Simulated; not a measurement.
# KCo2As2: elastic constants

Aim: for KCo2As2, tighten the relaxation for response calculations and get the elastic tensor.

Method: DFT LDA, scalar-relativistic, plane waves, PAW.

1 further run of the same task is left out (set aside as unsound or not needed).

**The experiment to reproduce.**

“KCo2As2: A New Portal for the Physics of High-Purity Metals”, 2022, arxiv:2201.10325 reports, for a bulk crystal of KCo2As2: debye temperature 266 ± 2 K; lattice constant c 13.58 ± 0.01 Å at 300 K.

“Physical properties and electronic structure of single-crystal KCo2As2”, 2020, arxiv:2010.03447 reports, for a powder of KCo2As2 at 295 K: lattice constant a 3.8102 ± 0.0006 Å.

The results are compared with them further down.

### 1 The structure to begin with

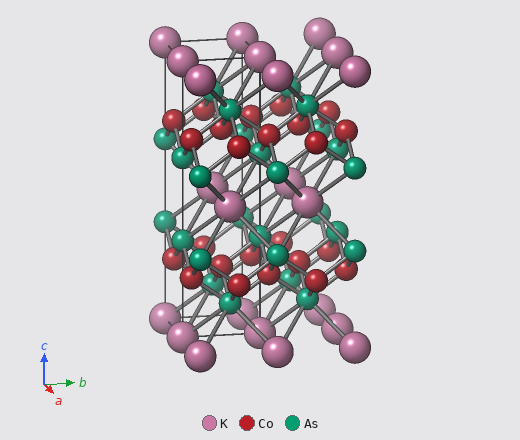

Start, viewed slightly off an axis; potassium pink, cobalt red, arsenic teal. 2×2×1 cells are drawn. Atoms on the faces are drawn again on the opposite ones. The cell drawn here is the conventional one.

As a file:

```cif
data_structure
_symmetry_space_group_name_H-M 'P 1'
_symmetry_Int_Tables_number 1
_cell_length_a 7.0903
_cell_length_b 7.0903
_cell_length_c 7.0903
_cell_angle_alpha 149.963
_cell_angle_beta 149.963
_cell_angle_gamma 42.996
_cell_volume 89.08
loop_
_atom_site_label
_atom_site_type_symbol
_atom_site_fract_x
_atom_site_fract_y
_atom_site_fract_z
_atom_site_occupancy
K1 K 0.00000 0.00000 0.00000 1
Co1 Co 0.75000 0.25000 0.50000 1
Co2 Co 0.25000 0.75000 0.50000 1
As1 As 0.34971 0.34971 0.00000 1
As2 As 0.65029 0.65029 0.00000 1
```

It goes back to an entry of the Materials Project.

This cell was relaxed beforehand with the same method: volume 17.82 Å³/atom, gap on the mesh none (metal).

### 2 Relaxing to 0.001 eV/Å, with the smearing for a metal

Response functions are second derivatives at a minimum, so forces and stress are first brought close to zero on the mesh and occupations that the response runs use.

input.yaml

```yaml
crystal:
  lattice:
    - [-1.837340999, 1.837340999, 6.5970446303]
    - [1.837340999, -1.837340999, 6.5970446303]
    - [1.837340999, 1.837340999, -6.5970446303]
  atoms:
    - { symbol: K, position: [0.0, 0.0, 0.0] }
    - { symbol: Co, position: [0.75, 0.25, 0.5] }
    - { symbol: Co, position: [0.25, 0.75, 0.5] }
    - { symbol: As, position: [0.3497062204, 0.3497062204, 0.0] }
    - { symbol: As, position: [0.6502937796, 0.6502937796, 0.0] }
basis:
  ecutwfc: 420
kpoints:
  mp_grid: { grid: [14, 14, 14] }
hamiltonian:
  xc: lda
scf:
  occupations: { method: fermi_dirac, width: 0.15 }
output:
  forces: true
  stress: true
  eigenvalues: true
  write_density: true
  write_potential: true
  elf: true
  volumetric_format: npy
relax:
  adjacent_minimum: "off"
  f_tol: 0.001
  max_steps: 60
  cell: { stress_tol: 0.01 }
```

The run is started by

```sh
dft run input.yaml --threads 2 --pin off --max-ram 5120MiB --backend cpu --events-out ev --progress --plain --runs-dir out
```

The log of the run:

```text
Warning: RAYON_NUM_THREADS=2 ignored (pool sized by the plan → 2); use --threads N
basis.fft_grid_basis auto: the FFT boxes are laid along the combinations [[1, -1, 0], [0, 1, 0], [1, 0, 1]] of the cell's own vectors, 5.197, 7.090 and 3.675 Å long. The dense box has 36×48×25 points. Along the cell's own vectors, as sized, it would have 48×48×48, 2.56 times as many. Of the 16 symmetry operations that the crystal satisfies within crystal.symmetry.tolerance (time reversal apart; of a slab, those that keep its plane) the dense box along the cell's own vectors carries 16, and the one as laid loses 14 of those. basis.fft_grid_basis: typed keeps the cell's own vectors: state it where this run's energies or levels are differenced outside the engine with another run's, or held beside a run that keeps those vectors. Those combinations have planes normal to reciprocal vector 3, as the cell's own vectors have. Each planar average written beside output.write_density, output.write_potential has a row for each plane of the box: 25. The volumetric files lie along those combinations, not along the cell's own vectors: a cube or XSF file states them, and fields.json those of NumPy files.
band count auto-derived: 45 (N_el = 73.0; filled up to band 37; 44 by the electrons, moments and atoms)
Engine: dft, x86_64-unknown-linux-gnu
Pseudopotentials: kind: paw
Pseudopotential: K, paw, valence charge 9, recommended cutoff 420 eV (normal), K.paw
Pseudopotential: Co, paw, valence charge 17, recommended cutoff 420 eV (normal), Co.paw
Pseudopotential: As, paw, valence charge 15, recommended cutoff 420 eV (normal), As.paw
Functional definition: SPW92
  exchange = slater_x
  correlation = pw_c
Crystal: 5 atoms, lattice volume = 89.082 Å³
Basis set: ecut = 420 eV, 1739 PW (Γ), FFT grids on a1−a2, a2, a1+a3
Bands: 45, of which v1, the nominal top of the filled ones, is band 37 counted from 1 (36 counted from 0)
Symmetry: 16 space group operations
Space group: I4/mmm (ITA 139), of the structure as read, at distance tolerance 4.5e-5 Å
k-points: 244 of 2744
Non-local potential: K, projectors of the file, l = 0: 3, l = 1: 2, l = 2: 2
Non-local potential: Co, projectors of the file, l = 0: 3, l = 1: 2, l = 2: 3, l = 3: 1
Non-local potential: As, projectors of the file, l = 0: 2, l = 1: 2, l = 2: 3, l = 3: 1
PAW form: soft (Blöchl's): semilocal exchange-correlation on the pseudo side does not see the compensation charge
PAW frozen core: K, regenerated for the run's functional, and the local potential with it (the file was generated under x = pbe(κ = 0.804, μ = 0.2195149727645171), c = pbe(β = 0.06672455060314922))
PAW frozen core: Co, regenerated for the run's functional, and the local potential with it (the file was generated under x = pbe(κ = 0.804, μ = 0.2195149727645171), c = pbe(β = 0.06672455060314922))
PAW frozen core: As, regenerated for the run's functional, and the local potential with it (the file was generated under x = pbe(κ = 0.804, μ = 0.2195149727645171), c = pbe(β = 0.06672455060314922))
PAW one-centre angular grid: K, 110 points (default); XC on 64 Gauss nodes
PAW one-centre angular grid: Co, 590 points (default); XC on 64 Gauss nodes
PAW one-centre angular grid: As, 590 points (default); XC on 64 Gauss nodes
Initial density: superposition of atomic densities (neutral atoms: chi_scale 0, normalization atom), corrected by the library's trained network
Initial wavefunctions: pseudopotential atomic-orbital guess
Functional: x = slater, c = lda
SCF iter   1: F=—  HF=-21171.578913 eV  |F-HF|=—  |Δ(HF+E_count)|=         —  Δρ=1.14e-2  dr2=5.39e-2  ethr=1.77e-3  ⟨swp⟩=7.0  Hψ=42003  notcnv=0  defer=2
preconditioner: auto → LDOS  [metal: Δε(μ)=0.023 eV  Ē_g=9.352 eV  σ=0.150 eV  W_gap=0.04  n_scr=32 (ndim 8)  ℏωp=23.3 eV  f_vac=0.039  D(μ)=2.11/eV (n_scr^D=12)  β→1.0]
SCF iter   2: F=—  HF=-21171.594240 eV  |F-HF|=—  |Δ(HF+E_count)|=   1.53e-2  Δρ=1.68e-2  dr2=1.41e-1  ethr=7.38e-5  ⟨swp⟩=2.0  Hψ=23819  notcnv=0  defer=91
SCF iter   3: F=—  HF=-21171.570136 eV  |F-HF|=—  |Δ(HF+E_count)|=   2.41e-2  Δρ=4.87e-3  dr2=1.33e-2  ethr=7.38e-5  ⟨swp⟩=2.0  Hψ=21625  notcnv=0  defer=91
SCF iter   4: F=—  HF=-21171.568588 eV  |F-HF|=—  |Δ(HF+E_count)|=   1.55e-3  Δρ=1.64e-3  dr2=1.50e-3  ethr=1.83e-5  ⟨swp⟩=1.7  Hψ=11088  notcnv=0  defer=91
SCF iter   5: F=—  HF=-21171.568383 eV  |F-HF|=—  |Δ(HF+E_count)|=   2.05e-4  Δρ=3.95e-4  dr2=1.04e-4  ethr=2.05e-6  ⟨swp⟩=2.4  Hψ=16087  notcnv=0  defer=91
SCF iter   6: F=—  HF=-21171.568370 eV  |F-HF|=—  |Δ(HF+E_count)|=   1.28e-5  Δρ=2.45e-5  dr2=1.79e-7  ethr=1.42e-7  ⟨swp⟩=2.1  Hψ=12983  notcnv=0  defer=91
SCF iter   7: F=—  HF=-21171.568371 eV  |F-HF|=—  |Δ(HF+E_count)|=   1.01e-6  Δρ=2.08e-5  dr2=2.17e-7  ethr=1.37e-10  ⟨swp⟩=11.0  Hψ=77037  notcnv=0
SCF iter   8: F=-21171.568371 eV  HF=-21171.568371 eV  |F-HF|=3.41e-8  |Δ(HF+E_count)|=   7.98e-9  Δρ=9.27e-6  dr2=4.00e-8  ethr=1.37e-10  ⟨swp⟩=6.0  Hψ=63296  notcnv=0
SCF 1 converged in 8 iterations: F = -21171.568371 eV  dr2 = 4.00e-8
relax step   1: F+E_penalty+E_count = -21171.56837126 eV  Δ(F+E_penalty+E_count) = +0.000e0 eV  max|allowed force component| = 1.597e-2 eV/Å  Δτ_max = 0.0000 Å  P = +0.236 GPa  Ω = 89.082 Å³  (8 SCF iters, dr2 threshold 1.00e-7 eV, accepted)
Crystal: 5 atoms, lattice volume = 89.322 Å³
Initial density: handed on by an earlier stage of this run
Initial wavefunctions: those handed on with the density
iter 1 solved again at ethr=1.74e-7 eV; its pass at ethr=3.10e-3 eV (dr2=1.27e-4 eV) is discarded
SCF iter   1: F=—  HF=-21171.568880 eV  |F-HF|=—  |Δ(HF+E_count)|=         —  Δρ=5.24e-4  dr2=1.64e-4  ethr=1.74e-7  ⟨swp⟩=2.4  Hψ=47655  notcnv=0
preconditioner: auto → LDOS  [metal: Δε(μ)=0.007 eV  Ē_g=9.344 eV  σ=0.150 eV  W_gap=0.01  n_scr=32 (ndim 8)  ℏωp=23.2 eV  f_vac=0.035  D(μ)=2.14/eV (n_scr^D=12)  β→1.0]
SCF iter   2: F=—  HF=-21171.568892 eV  |F-HF|=—  |Δ(HF+E_count)|=   1.13e-5  Δρ=6.86e-4  dr2=2.35e-4  ethr=1.74e-7  ⟨swp⟩=2.0  Hψ=20048  notcnv=0
SCF iter   3: F=—  HF=-21171.568846 eV  |F-HF|=—  |Δ(HF+E_count)|=   4.59e-5  Δρ=1.07e-4  dr2=6.72e-6  ethr=1.74e-7  ⟨swp⟩=2.1  Hψ=18897  notcnv=0
SCF iter   4: F=-21171.568845 eV  HF=-21171.568845 eV  |F-HF|=2.41e-8  |Δ(HF+E_count)|=   7.92e-7  Δρ=1.31e-5  dr2=7.96e-8  ethr=4.89e-10  ⟨swp⟩=7.5  Hψ=75680  notcnv=0
SCF 2 converged in 4 iterations: F = -21171.568845 eV  dr2 = 7.96e-8
relax step   2: F+E_penalty+E_count = -21171.56884506 eV  Δ(F+E_penalty+E_count) = -4.738e-4 eV  max|allowed force component| = 5.146e-3 eV/Å  Δτ_max = 0.0028 Å  P = +0.069 GPa  Ω = 89.322 Å³  energy of the carried Pulay correction = -1.264e-4 eV  (4 SCF iters, dr2 threshold 3.57e-7 eV, accepted)
Crystal: 5 atoms, lattice volume = 89.409 Å³
Basis set: ecut = 420 eV, 1737 PW (Γ), FFT grids on a1−a2, a2, a1+a3
iter 1 solved again at ethr=3.43e-7 eV; its pass at ethr=3.10e-3 eV (dr2=2.51e-4 eV) is discarded
SCF iter   1: F=—  HF=-21171.569061 eV  |F-HF|=—  |Δ(HF+E_count)|=         —  Δρ=5.58e-4  dr2=2.82e-4  ethr=3.43e-7  ⟨swp⟩=2.0  Hψ=46341  notcnv=0
preconditioner: auto → LDOS  [metal: Δε(μ)=0.006 eV  Ē_g=9.341 eV  σ=0.150 eV  W_gap=0.01  n_scr=32 (ndim 8)  ℏωp=23.2 eV  f_vac=0.035  D(μ)=2.16/eV (n_scr^D=12)  β→1.0]
SCF iter   2: F=—  HF=-21171.569048 eV  |F-HF|=—  |Δ(HF+E_count)|=   1.34e-5  Δρ=5.96e-4  dr2=1.80e-4  ethr=3.43e-7  ⟨swp⟩=2.0  Hψ=14561  notcnv=0
SCF iter   3: F=—  HF=-21171.569023 eV  |F-HF|=—  |Δ(HF+E_count)|=   2.54e-5  Δρ=2.34e-4  dr2=2.86e-5  ethr=2.46e-7  ⟨swp⟩=2.0  Hψ=17233  notcnv=0
SCF iter   4: F=—  HF=-21171.569013 eV  |F-HF|=—  |Δ(HF+E_count)|=   9.16e-6  Δρ=2.59e-5  dr2=3.05e-7  ethr=3.92e-8  ⟨swp⟩=2.0  Hψ=15193  notcnv=0
SCF iter   5: F=-21171.569013 eV  HF=-21171.569013 eV  |F-HF|=1.91e-8  |Δ(HF+E_count)|=   6.15e-8  Δρ=7.31e-6  dr2=3.68e-8  ethr=7.66e-11  ⟨swp⟩=9.0  Hψ=72126  notcnv=0
SCF 3 converged in 5 iterations: F = -21171.569013 eV  dr2 = 3.68e-8
relax step   3: F+E_penalty+E_count = -21171.56901334 eV  Δ(F+E_penalty+E_count) = -1.683e-4 eV  max|allowed force component| = 6.443e-4 eV/Å  Δτ_max = 0.0007 Å  P = -0.029 GPa  Ω = 89.409 Å³  energy of the carried Pulay correction = -1.724e-4 eV  (5 SCF iters, dr2 threshold 5.59e-8 eV, accepted)
[... 9 lines left out ...]
relax step   4: F+E_penalty+E_count = -21171.56905319 eV  Δ(F+E_penalty+E_count) = -3.985e-5 eV  max|allowed force component| = 1.555e-2 eV/Å  Δτ_max = 0.0002 Å  P = +0.060 GPa  Ω = 89.335 Å³  energy of the carried Pulay correction = -1.332e-4 eV  (5 SCF iters, dr2 threshold 8.91e-9 eV, accepted)
[... 9 lines left out ...]
relax step   5: F+E_penalty+E_count = -21171.56906361 eV  Δ(F+E_penalty+E_count) = -1.042e-5 eV  max|allowed force component| = 3.492e-4 eV/Å  Δτ_max = 0.0009 Å  P = -0.001 GPa  Ω = 89.346 Å³  energy of the carried Pulay correction = -1.392e-4 eV  (5 SCF iters, dr2 threshold 1.51e-8 eV, accepted)
Initial wavefunctions: pseudopotential atomic-orbital guess (no wavefunctions were taken with the density)
iter 1 solved again at ethr=1.35e-7 eV; its pass at ethr=3.10e-3 eV (dr2=9.88e-5 eV) is discarded
SCF iter   1: F=—  HF=-21171.569186 eV  |F-HF|=—  |Δ(HF+E_count)|=         —  Δρ=1.79e-4  dr2=6.80e-7  ethr=1.35e-7  ⟨swp⟩=3.1  Hψ=68674  notcnv=0
SCF iter   2: F=—  HF=-21171.569210 eV  |F-HF|=—  |Δ(HF+E_count)|=   2.37e-5  Δρ=5.31e-5  dr2=2.20e-6  ethr=9.31e-10  ⟨swp⟩=2.0  Hψ=18647  notcnv=0
SCF iter   3: F=—  HF=-21171.569210 eV  |F-HF|=—  |Δ(HF+E_count)|=   1.18e-7  Δρ=3.06e-5  dr2=4.48e-7  ethr=9.31e-10  ⟨swp⟩=2.0  Hψ=19951  notcnv=0
SCF iter   4: F=—  HF=-21171.569210 eV  |F-HF|=—  |Δ(HF+E_count)|=   7.76e-8  Δρ=4.80e-6  dr2=1.54e-8  ethr=6.13e-10  ⟨swp⟩=2.0  Hψ=14067  notcnv=0
SCF iter   5: F=—  HF=-21171.569210 eV  |F-HF|=—  |Δ(HF+E_count)|=   3.23e-9  Δρ=2.17e-6  dr2=2.74e-9  ethr=2.11e-11  ⟨swp⟩=2.0  Hψ=13880  notcnv=0
SCF iter   6: F=—  HF=-21171.569210 eV  |F-HF|=—  |Δ(HF+E_count)|=  6.26e-10  Δρ=5.08e-7  dr2=1.41e-10  ethr=3.75e-12  ⟨swp⟩=2.0  Hψ=14062  notcnv=0
SCF iter   7: F=—  HF=-21171.569210 eV  |F-HF|=—  |Δ(HF+E_count)|=  4.00e-11  Δρ=5.30e-8  dr2=2.09e-12  ethr=1.00e-12  ⟨swp⟩=1.6  Hψ=12828  notcnv=0
SCF iter   8: F=-21171.569210 eV  HF=-21171.569210 eV  |F-HF|=7.28e-12  |Δ(HF+E_count)|=  7.28e-12  Δρ=1.34e-8  dr2=6.19e-14  ethr=1.00e-12  ⟨swp⟩=5.0  Hψ=42654  notcnv=0
SCF 6 converged in 8 iterations: F = -21171.569210 eV  dr2 = 6.19e-14
relax step   6: F+E_penalty+E_count = -21171.56920973 eV  Δ(F+E_penalty+E_count) = -1.461e-4 eV  max|allowed force component| = 3.538e-4 eV/Å  Δτ_max = 0.0000 Å  P = +0.003 GPa  Ω = 89.346 Å³  stress off target by 4.68e-3 GPa  SCF on the basis re-selected at this cell (its energy is not comparable with the rows above)  (8 SCF iters)
basis re-selected at this cell: Δ(F+E_penalty+E_count) = -1.461e-4 eV, ΔP = +0.003 GPa vs the last step (what re-selecting the basis moved, of the pressure what is left beyond the Pulay correction that the steps carried, after the strain that the cell walked since its last selection, with what the two solves' SCF thresholds leave and, on support functions, any second-order correction that the steps lacked; it is no measure of the basis error at this ecutwfc). This SCF's stress stands 4.68e-3 GPa from its target on what of the cell is left free (relax.cell.stress_tol is 1.00e-2 GPa) and its largest allowed force component is 3.54e-4 eV/Å (relax.f_tol is 1.00e-3 eV/Å): within both
SCF converged after 8 iterations
Free energy (F): -21171.569210 eV
Harris-Foulkes:  -21171.569210 eV  (|F-HF|=7.28e-12)
Internal energy: -21171.398344 eV  (E = F + TS)
E sigma→0 (E₀):  -21171.483777 eV
Entropy (-TS):   -0.170866 eV (-34.173 meV/atom)
Fermi energy:    11.462796 eV
--- Per-component energies (eV) ---
  E_band       = -1209.575160
  E_kinetic    = 1380.952962
  E_local      = -14524.822453  (includes V_loc(G=0)·N_el)
  E_nonlocal   = -388.457315
  E_hartree    = 6813.217357
  E_xc         = -609.817620
  E_vxc        = -736.778199  (∫ρ·V_xc dr)
  E_paw        = -7161.564661  (= ΣΔE_a)
  E_vpaw       = -566.904970  (= ΣTr[D̂ρ^β])
  E_aug_tail   = 0.000117  (compensation charges beyond the density's cutoff)
  E_ewald      = -6686.151192
  E_core_change = 5.244461  (= ΣΔE_core)
  E_smearing   = -0.170866  (= −TS)
  E_closure    = -0.000000  (closes the sum)
  Σ components = -21171.569210   (vs F -21171.569210, Δ=0.00e0)
--- Forces (eV/Å), atoms counted from 1 ---
  atom   1  K      0.00000000     0.00000000    -0.00000000
  atom   2  Co     0.00000000     0.00000000     0.00000000
  atom   3  Co     0.00000000    -0.00000000     0.00000000
  atom   4  As     0.00000000     0.00000000     0.00035377
  atom   5  As    -0.00000000     0.00000000    -0.00035377
  max |Σ_I F_I| component: 1.63e-18 eV/Å
--- Stress (GPa, compression-positive) ---
        0.004677       0.000000      -0.000000
        0.000000       0.004677       0.000000
        0.000000       0.000000      -0.001444
  P = ⅓ Tr σ = 0.0026 GPa (0.026 kbar)
--- Band table (eV; the first three rows and the last of 244) ---
  k-point 0: bands = ["-82.7966", "-82.7745", "-46.6249", "-46.6249", "-46.5205", "-46.5205", "-46.4083", "-46.3845", "-24.2240", "-24.2207", "-24.2097", "-24.2097", "-24.2092", "-24.2092", "-24.2050", "-24.2032", "-24.1887", "-24.1884", "-18.9890", "-2.8735", "-2.5862", "-2.5862", "-1.5527", "0.3451", "5.9617", "7.0035", "7.6280", "7.6280", "8.1769", "8.8935", "8.8935", "10.0667", "10.0713", "10.7029", "11.1274", "11.1274", "11.3518", "13.5550", "14.3184", "14.3184", "14.5932", "15.0542", "16.5168", "16.6197", "17.1053"]
  k-point 1: bands = ["-82.7960", "-82.7751", "-46.6255", "-46.6192", "-46.5263", "-46.5200", "-46.4077", "-46.3850", "-24.2237", "-24.2206", "-24.2098", "-24.2097", "-24.2094", "-24.2092", "-24.2050", "-24.2033", "-24.1886", "-24.1882", "-18.9856", "-2.8561", "-2.6307", "-2.6038", "-1.4468", "0.3447", "6.0633", "7.0518", "7.4981", "7.6593", "8.2424", "8.6667", "8.8620", "10.0636", "10.0901", "10.6454", "10.8213", "10.9540", "11.5795", "13.5488", "13.6071", "13.7461", "15.3460", "15.7503", "16.6100", "16.8728", "17.5068"]
  k-point 2: bands = ["-82.7945", "-82.7766", "-46.6274", "-46.6034", "-46.5428", "-46.5186", "-46.4059", "-46.3866", "-24.2228", "-24.2201", "-24.2103", "-24.2101", "-24.2096", "-24.2092", "-24.2051", "-24.2036", "-24.1883", "-24.1879", "-18.9761", "-2.8095", "-2.7260", "-2.6529", "-1.1692", "0.3486", "6.3269", "7.1959", "7.2063", "7.7479", "8.0882", "8.3916", "8.7748", "10.0294", "10.1137", "10.4812", "10.4935", "10.5614", "11.7463", "12.8591", "13.1277", "13.4521", "16.1688", "16.5346", "16.8786", "17.6164", "17.7885"]
  k-point 243: bands = ["-82.7966", "-82.7746", "-46.6249", "-46.6249", "-46.5205", "-46.5205", "-46.4083", "-46.3845", "-24.2240", "-24.2207", "-24.2098", "-24.2098", "-24.2090", "-24.2090", "-24.2050", "-24.2032", "-24.1890", "-24.1880", "-18.9890", "-2.9996", "-2.5861", "-2.5861", "-1.1237", "-0.0587", "6.4248", "6.8115", "7.6020", "7.6020", "8.1771", "8.9169", "8.9169", "10.0299", "10.7032", "11.0128", "11.0179", "11.1829", "11.1829", "11.3518", "14.2204", "14.2204", "14.8489", "15.6948", "16.8833", "17.4011", "18.0387"]
--- Relaxed structure (5 steps of the walk, 5 accepted, 1 SCFs on fresh bases) ---
  F+E_penalty+E_count = -21171.56920973 eV   max|allowed force component| = 3.538e-4 eV/Å   (the final SCF, on the basis selected at the relaxed cell)
  cell:  # Å, volume = 89.3461 Å³
    - [-1.843819190346616, 1.843819190346616, 6.570209041176252]
    - [1.843819190346616, -1.843819190346616, 6.570209041176252]
    - [1.843819190346616, 1.843819190346616, -6.570209041176252]
  atoms:
    - { symbol: K, position: [3.1225863142732455e-20, 3.1225863142732455e-20, -5.732430392126514e-37] }
    - { symbol: Co, position: [0.75, 0.25000000000000006, 0.5] }
    - { symbol: Co, position: [0.25000000000000006, 0.75, 0.5] }
    - { symbol: As, position: [0.3494912368859409, 0.3494912368859409, 1.2348883773849256e-35] }
    - { symbol: As, position: [0.6505087631140589, 0.6505087631140589, 1.3024197233050487e-35] }
```

Wall time 13 min (2 threads of Intel Xeon at 2.50GHz (Skylake/Cascade Lake), shared host); peak memory 0.96 GiB.

Relaxation path:

```
step  E - E(step 1) (eV/cell)  largest force component (eV/Å)  pressure (GPa)  volume (Å³)
   1                   0.0000                          0.0160            0.24        89.08
   2                  -0.0005                          0.0051            0.07        89.32
   3                  -0.0006                          0.0006           -0.03        89.41
   4                  -0.0007                          0.0156            0.06        89.33
   5                  -0.0007                          0.0003            0.00        89.35
   6                  -0.0008                          0.0004            0.00        89.35
```

Step 1 is the start. Step 6 repeats the geometry before it on a plane-wave basis chosen anew for that cell, so its energy need not be comparable with the rows above.

Lengths and angles in the start's conventional setting:

|  | before | after | change |
| --- | --- | --- | --- |
| a (Å) | 3.675 | 3.688 | +0.4 % |
| b (Å) | 3.675 | 3.688 | +0.4 % |
| c (Å) | 13.194 | 13.140 | -0.4 % |
| volume (Å³/atom) | 17.82 | 17.87 | +0.3 % |
| shortest distance (Å) | 2.260 | 2.260 | 0.0 % |
| space group (0.01 Å) | I4/mmm | I4/mmm | same |

Forces and stress were held to the start's 16 operations: a distortion of lower symmetry was not tested.

Axes a, b and c in the maps are those of this run's conventional cell (a, b, c = 3.688, 3.688, 13.140 Å).

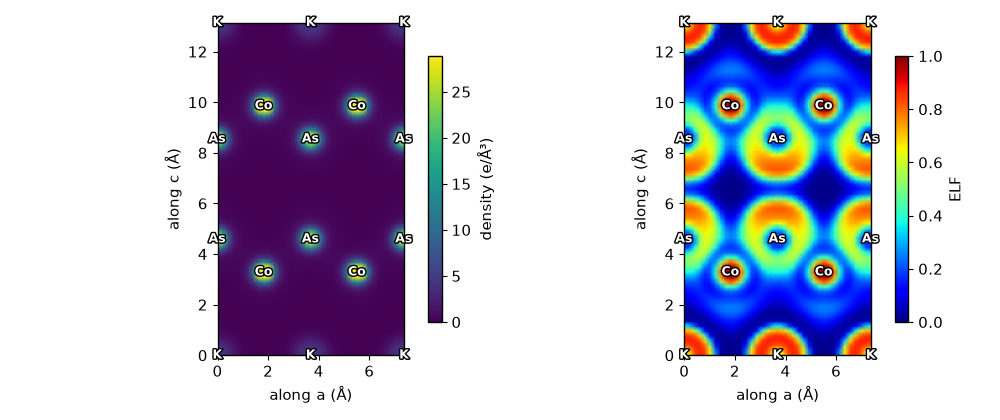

Density (left) and ELF (right) in a lattice plane of the grid's cell (edges 3.69 and 13.14 Å, at 0.000 of the third edge), which holds K and Co and As. Only atoms in the plane are labelled; the density scale stops at 28.88 e/Å³. Both are smooth fields of the valence electrons: close to the nuclei they are not physical.

Maxima of ELF outside the ion cores: 0.82 beside As, off the lines to its neighbours, 1.2 Å from As.

(Part 1 of 2 ends here.)
